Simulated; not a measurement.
# Run report: GaCo, field-gradient calculation

- system: GaCo (Pm-3m, 2 atoms in the cell)
- method: DFT, PBE, plane-wave PAW, default files, scalar-relativistic, spin-polarised

The structure derives from an entry of the Crystallography Open Database.

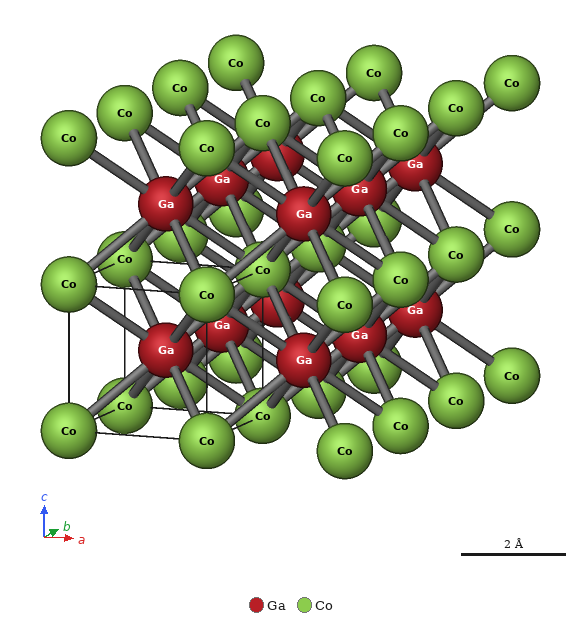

*The input geometry (ball-and-stick view of the cell of the calculation, repeated 2 × 3 × 2, seen slightly off an axis).*

Near neighbours in the crystal (not all of them lie inside the picture): Ga has 8 Co at 2.49 Å; Co has 8 Ga at 2.49 Å.

### Key numbers

| quantity | value |
| --- | --- |
| outcome | converged |
| space group (tolerance 0.01 Å) | Pm-3m (221) |
| electrons treated | 30 |
| free energy | −8909.6864 eV |
| Fermi energy | 16.908 eV |
| net moment of the cell | 0.00 μB |
| integrated absolute moment | 0.00 μB |
| pressure | 0.66 GPa |
| field gradient V_zz (10²¹ V/m²) | zero at all sites |
| largest force (length of the vector) | under 0.001 eV/Å |
| hardware | 1 thread of Arm Neoverse V2, 112 GiB of memory available, shared host |
| wall time | 8.2 s |
| peak memory | 0.4 GiB |

### Remarks

The program warns: some starting moments were not kept.

### The input
```yaml
crystal:
  lattice:
    - [2.878, 0.0, 0.0]
    - [0.0, 2.878, 0.0]
    - [0.0, 0.0, 2.878]
  atoms:
    - { symbol: Ga, position: [0.5, 0.5, 0.5] }
    - { symbol: Co, position: [0.0, 0.0, 0.0], spin: 2.0 }
magnetization:
  spin_polarized: true
kpoints:
  mp_grid: { grid: [10, 10, 10] }
scf:
  occupations: { method: fermi_dirac, width: 0.05 }
hamiltonian:
  xc: pbe
  pseudopotentials: { kind: paw }
output:
  forces: true
  stress: true
  populations: true
  efg:
    quadrupole_moments_barn: { Ga: 0.107, Co: 0.42 }
    contact_densities: true
```

Launch command:
```bash
dft run input.yaml --threads 1 --pin off --max-ram 3072MiB --backend cpu --events-out ev --progress --plain --runs-dir out
```

### Log
```
Engine: dft, aarch64-unknown-linux-gnu
Pseudopotentials: kind: paw
Pseudopotential: Ga, paw, valence charge 13, recommended cutoff 420 eV (normal), Ga.paw
Pseudopotential: Co, paw, valence charge 17, recommended cutoff 420 eV (normal), Co.paw
Functional definition: PBE
  parameter kappa = 0.804
  parameter beta = 0.06672455060314922
  exchange = pbe_x(kappa = kappa, mu = beta*pi^2/3)
  correlation = pbe_c(beta = beta)
Crystal: 2 atoms, lattice volume = 23.838 Å³
Basis set: ecut = 420 eV, 461 PW (Γ), exchange–correlation on 40×40×40 points (8 copies of the dense FFT grid, shifted against one another)
Bands: 20, of which v1, the nominal top of the filled ones, is band 15 counted from 1 (14 counted from 0)
Symmetry: 48 space group operations
Space group: Pm-3m (ITA 221), of the structure as read, at distance tolerance 2.9e-5 Å
Magnetic group: BNS 221.92 (UNI 1594), of the structure as read, at distance tolerance 2.9e-5 Å
k-points: 56 of 1000
Non-local potential: Ga, projectors of the file, l = 0: 2, l = 1: 2, l = 2: 3, l = 3: 1
Non-local potential: Co, projectors of the file, l = 0: 3, l = 1: 2, l = 2: 3, l = 3: 1
PAW form: soft (Blöchl's): semilocal exchange-correlation on the pseudo side does not see the compensation charge
PAW one-centre angular grid: Ga, 590 points (default); XC on 64 Gauss nodes
PAW one-centre angular grid: Co, 590 points (default); XC on 64 Gauss nodes
Initial density: superposition of atomic densities (chi_scale 0.1, normalization cell)
Starting moments: Σ|m| = 2 μB on 1 of 2 sites
Initial wavefunctions: pseudopotential atomic-orbital guess
Functional: x = pbe(κ = 0.804, μ = 0.2195149727645171), c = pbe(β = 0.06672455060314922)
iter 1 solved again at ethr=1.81e-3 eV; its pass at ethr=3.10e-3 eV (dr2=5.44e-1 eV) is discarded
SCF iter   1: F=—  HF=-8908.350133 eV  |F-HF|=—  |Δ(HF+E_count)|=         —  Δρ=1.34e-1 (↑1.34e-1 ↓9.76e-2)  dr2=5.44e-1  dr2_m=2.80e0  M=0.617 μB ∫|m|=0.788 μB  β_m=0.30  ethr=1.81e-3  ⟨swp⟩=1.0  Hψ=12595  notcnv=0
Mixer restart at iter 1: flushing history
preconditioner: auto → none  [metal: Δε(μ)=0.025 eV  Ē_g=14.117 eV  σ=0.050 eV  W_gap=0.12  n_scr=6 (ndim 8)  ℏωp=35.7 eV  f_vac=0.000  D(μ)=2.44/eV (n_scr^D=26)  sad-step TF]
SCF iter   2: F=—  HF=-8908.553497 eV  |F-HF|=—  |Δ(HF+E_count)|=         —  Δρ=1.17e-1 (↑1.01e-1 ↓1.17e-1)  dr2=3.70e-1  dr2_m=2.53e0  M=0.357 μB ∫|m|=0.504 μB  β_m=0.30  ethr=1.81e-3  ⟨swp⟩=2.5  Hψ=3314  notcnv=0  defer=1
Mixer restart at iter 2: flushing history
SCF iter   3: F=—  HF=-8909.082243 eV  |F-HF|=—  |Δ(HF+E_count)|=   5.29e-1  Δρ=8.79e-2 (↑8.79e-2 ↓8.74e-2)  dr2=9.91e-2  dr2_m=1.64e0  M=0.260 μB ∫|m|=0.394 μB  β_m=0.65  ethr=1.23e-3  ⟨swp⟩=2.5  Hψ=3633  notcnv=0  defer=8
SCF iter   4: F=—  HF=-8910.165252 eV  |F-HF|=—  |Δ(HF+E_count)|=    1.08e0  Δρ=7.42e-2 (↑7.42e-2 ↓6.47e-2)  dr2=3.02e0  dr2_m=6.28e-3  M=0.136 μB ∫|m|=0.191 μB  β_m=0.46  ethr=3.30e-4  ⟨swp⟩=2.6  Hψ=5220  notcnv=0  defer=27
SCF iter   5: F=—  HF=-8909.689602 eV  |F-HF|=—  |Δ(HF+E_count)|=   4.76e-1  Δρ=1.45e-2 (↑4.79e-3 ↓1.45e-2)  dr2=2.69e-2  dr2_m=1.37e-2  M=0.097 μB ∫|m|=0.152 μB  β_m=0.44  ethr=3.30e-4  ⟨swp⟩=3.7  Hψ=5709  notcnv=0  defer=32
SCF iter   6: F=—  HF=-8909.685873 eV  |F-HF|=—  |Δ(HF+E_count)|=   3.73e-3  Δρ=3.62e-3 (↑1.79e-3 ↓3.62e-3)  dr2=4.32e-3  dr2_m=4.27e-4  M=0.111 μB ∫|m|=0.164 μB  β_m=0.52  ethr=8.95e-5  ⟨swp⟩=2.1  Hψ=4870  notcnv=0  defer=37
SCF iter   7: F=—  HF=-8909.685691 eV  |F-HF|=—  |Δ(HF+E_count)|=   1.82e-4  Δρ=4.40e-3 (↑2.55e-3 ↓4.40e-3)  dr2=6.36e-4  dr2_m=2.63e-3  M=0.099 μB ∫|m|=0.141 μB  β_m=0.76  ethr=1.44e-5  ⟨swp⟩=1.1  Hψ=2288  notcnv=0  defer=37
SCF iter   8: F=—  HF=-8909.686068 eV  |F-HF|=—  |Δ(HF+E_count)|=   3.77e-4  Δρ=3.32e-3 (↑3.32e-3 ↓9.05e-4)  dr2=1.10e-3  dr2_m=9.22e-4  M=0.070 μB ∫|m|=0.098 μB  β_m=0.88  ethr=2.12e-6  ⟨swp⟩=2.0  Hψ=4227  notcnv=0  defer=37
SCF iter   9: F=—  HF=-8909.686386 eV  |F-HF|=—  |Δ(HF+E_count)|=   3.17e-4  Δρ=7.39e-4 (↑7.39e-4 ↓6.30e-4)  dr2=1.35e-5  dr2_m=9.99e-5  M=0.022 μB ∫|m|=0.030 μB  β_m=0.90  ethr=2.12e-6  ⟨swp⟩=2.3  Hψ=3964  notcnv=0  defer=37
SCF iter  10: F=—  HF=-8909.686419 eV  |F-HF|=—  |Δ(HF+E_count)|=   3.30e-5  Δρ=2.12e-4 (↑2.12e-4 ↓5.70e-5)  dr2=1.02e-5  dr2_m=1.73e-6  M=0.004 μB ∫|m|=0.005 μB  β_m=0.93  ethr=4.51e-8  ⟨swp⟩=2.3  Hψ=3992  notcnv=0  defer=37
SCF iter  11: F=—  HF=-8909.686421 eV  |F-HF|=—  |Δ(HF+E_count)|=   2.22e-6  Δρ=6.57e-5 (↑6.57e-5 ↓4.28e-5)  dr2=1.62e-7  dr2_m=6.37e-7  M=0.002 μB ∫|m|=0.003 μB  β_m=0.91  ethr=3.39e-8  ⟨swp⟩=2.0  Hψ=2696  notcnv=0  defer=37
SCF iter  12: F=—  HF=-8909.686421 eV  |F-HF|=—  |Δ(HF+E_count)|=   2.53e-7  Δρ=8.67e-6 (↑2.83e-6 ↓8.67e-6)  dr2=5.50e-9  dr2_m=6.76e-9  M=0.000 μB ∫|m|=0.000 μB  β_m=0.95  ethr=5.41e-10  ⟨swp⟩=2.2  Hψ=3979  notcnv=0  defer=37
SCF iter  13: F=—  HF=-8909.686421 eV  |F-HF|=—  |Δ(HF+E_count)|=   1.89e-9  Δρ=2.02e-6 (↑1.63e-6 ↓2.02e-6)  dr2=2.18e-9  dr2_m=2.86e-11  M=0.000 μB ∫|m|=0.000 μB  β_m=0.89  ethr=1.83e-11  ⟨swp⟩=2.5  Hψ=3991  notcnv=0  defer=37
SCF iter  14: F=-8909.686421 eV  HF=-8909.686421 eV  |F-HF|=1.18e-10  |Δ(HF+E_count)|=  1.64e-11  Δρ=4.81e-7 (↑4.81e-7 ↓2.15e-7)  dr2=8.46e-11  dr2_m=8.05e-12  M=-0.000 μB ∫|m|=0.000 μB  ethr=7.28e-12  ⟨swp⟩=2.6  Hψ=7057  notcnv=0
SCF 1 converged in 14 iterations: F = -8909.686421 eV  dr2 = 8.46e-11
  greatest PAW one-centre occupation: 1.001 electrons in one spin orbital (limit 2), on the Co atom at site 1 (counted from 0), in its partial waves of l = 1
```

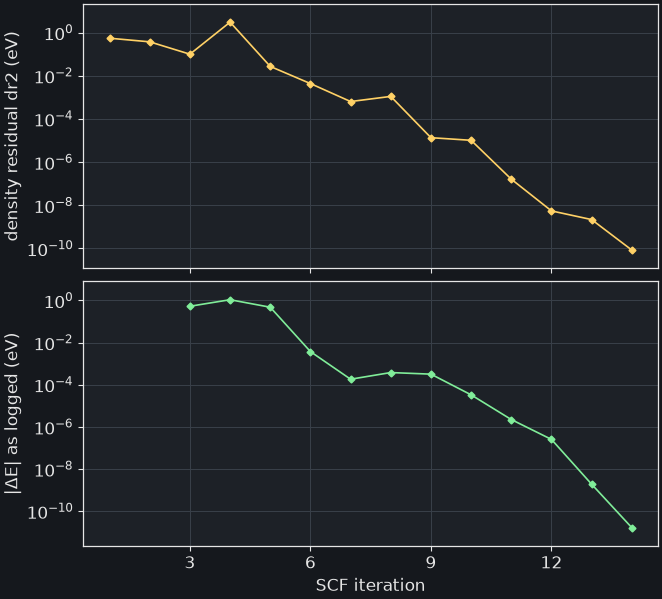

*Convergence of the self-consistent field: density residual dr2 and size of the energy change against the SCF iteration.*

The residual comes down, with one marked jump up, by a factor of about 30, at step 4.

```
WARN: the starting moments were not kept: the SCF closed with an absolute magnetisation of 1.9e-5 μB, where they sum to 2 μB in size (1 site). That is at most 0.1 of that sum. Measured as dr2_m measures the in/out step, that magnetisation stands 7.9e-10 eV from none, at or under the dr2_threshold of 1.0e-7 eV: it is no larger than a step whose dr2_m would equal this threshold. The system may hold no moment; this SCF shows only that its start led to no more than that. To try another start: raise the starting moments (crystal.atoms[].spin, magnetization.per_species, magnetization.initial_magnetization, or on a non-collinear deck that types none of these the spinor_matrix: blocks that start its atoms; where the total moment is fixed, keep their sum and leave initial_magnetization as it is; typed ones take the place of any that the run laid by itself, positive ones on a crystal's lanthanoids without a Hubbard term where scf.initial_density.shell_occupations: [] is typed) or, if the notice of its spin-set hold's release reads "site moments contracting" or "site moments show no strong build", lengthen the hold (scf.mixing.spin_hold: { on: { confirm: 4 } }). Each may lead to a state that holds a moment. A second SCF, from the converged charge density, with the starting moments and any scf.initial_density.shell_occupations laid on it anew, would have followed, and was not run: the deck does not ask for one (magnetization.retry_lost_moments is false, the default). To let it run, set magnetization.retry_lost_moments: true and run the deck again, where that key's refused combinations let it; where memory then withholds it, that run's warning says so.
SCF converged after 14 iterations
Magnetization: -0.0000 μB (15.0000 up, 15.0000 down)
Absolute magnetization: 0.0000 μB (∫|ρ↑−ρ↓|, with the PAW one-centre terms)
Spin contamination: 0.0000 ħ² per cell (⟨S²⟩ above its minimum at these occupations)
Per-site moments (μB) at R_I (Å): [(7.888987062070531e-7, 1.028123708737791), (-1.666405242677634e-5, 1.028123708737791)]
Free energy (F): -8909.686421 eV
Harris-Foulkes:  -8909.686421 eV  (|F-HF|=1.18e-10)
Internal energy: -8909.676435 eV  (E = F + TS)
E sigma→0 (E₀):  -8909.681428 eV
Entropy (-TS):   -0.009986 eV (-4.993 meV/atom)
Fermi energy:    16.907903 eV
--- Per-component energies (eV) ---
  E_band       = -216.377088
  E_kinetic    = 573.426963
  E_local      = -4483.230736  (includes V_loc(G=0)·N_el)
  E_nonlocal   = 884.614679
  E_hartree    = 1990.540981
  E_xc         = -228.960187
  E_vxc        = -264.518745  (∫ρ·V_xc dr)
  E_paw        = -3508.451694  (= ΣΔE_a)
  E_vpaw       = -907.750870  (= ΣTr[D̂ρ^β])
  E_aug_tail   = -0.000033  (compensation charges beyond the density's cutoff)
  E_ewald      = -4137.616408
  E_smearing   = -0.009986  (= −TS)
  E_closure    = -0.000000  (closes the sum)
  Σ components = -8909.686421   (vs F -8909.686421, Δ=0.00e0)
--- Forces (eV/Å), atoms counted from 1 ---
  atom   1  Ga     0.00000000    -0.00000000     0.00000000
  atom   2  Co    -0.00000000    -0.00000000    -0.00000000
  max |Σ_I F_I| component: 3.68e-30 eV/Å
--- Stress (GPa, compression-positive) ---
        0.655232       0.000000       0.000000
        0.000000       0.655232       0.000000
        0.000000       0.000000       0.655232
  P = ⅓ Tr σ = 0.6552 GPa (6.552 kbar)
--- PAW observables at the nuclei: V_zz in 10²¹ V/m², potentials from the cell's mean, atoms counted from 1 ---
  atom   1  Ga V_zz =    +0.000000   η = 0.0000   by run symmetry: forbidden   C_q = +0.0000 MHz
            electrostatic potential = -4140.048561 V   contact ρ = 187410.579431 e/Å³   contact ρ_s (e/Å³): all electrons +0.000015, valence +0.000015
  atom   2  Co V_zz =    +0.000000   η = 0.0000   by run symmetry: forbidden   C_q = +0.0000 MHz
            electrostatic potential = -3392.583524 V   contact ρ = 114683.055479 e/Å³   contact ρ_s (e/Å³): all electrons +0.000016, valence -0.000028
--- Band table (eV; the first three rows and the last of 112) ---
  k-point 0 ↑: bands = ["-77.7627", "-41.0708", "-41.0708", "-41.0708", "1.7553", "1.7553", "2.1036", "2.1036", "2.1036", "4.8034", "14.3530", "14.3530", "16.1776", "16.1776", "16.1776", "22.0858", "22.0858", "22.0858", "27.8912", "27.8912"]
  k-point 1 ↑: bands = ["-77.7625", "-41.0745", "-41.0705", "-41.0705", "1.7605", "1.7814", "2.0941", "2.0941", "2.1058", "4.9927", "14.3132", "14.3739", "16.0526", "16.0526", "16.1781", "20.7805", "22.4181", "22.4181", "27.9240", "28.5689"]
  k-point 2 ↑: bands = ["-77.7618", "-41.0841", "-41.0698", "-41.0698", "1.7743", "1.8476", "2.0693", "2.0693", "2.1115", "5.5608", "14.0283", "14.4294", "15.7620", "15.7620", "16.1797", "18.7275", "23.3308", "23.3308", "28.0220", "28.9676"]
  k-point 55 ↓: bands = ["-77.7548", "-41.1016", "-41.1016", "-41.1016", "1.8418", "1.8418", "1.8418", "2.2682", "2.2682", "12.8055", "12.8055", "12.8055", "16.7102", "16.7102", "17.5612", "20.7196", "20.7196", "20.7196", "21.6988", "21.6988"]
--- Löwdin populations: 2 sites ---
  site symbol       q [e]    m [muB]
     0     Ga     13.3869     0.0000
     1     Co     16.4853    -0.0000
  spilling = 0.004258 (of n_electrons = 30.000000)
```

### File populations.tsv
```
# site	symbol	l	j	q_up	q_dn
# orbitals = lowdin
# n_electrons = 30.000000
# spilling = 0.004258
0	Ga	0_4S	-	0.543201	0.543200
0	Ga	1_4P	-	1.158186	1.158185
0	Ga	2_3D	-	4.992083	4.992083
1	Co	0_3S	-	0.981269	0.981269
1	Co	0_4S	-	0.209120	0.209120
1	Co	1_3P	-	2.995610	2.995610
1	Co	2_3D	-	4.056652	4.056668
```
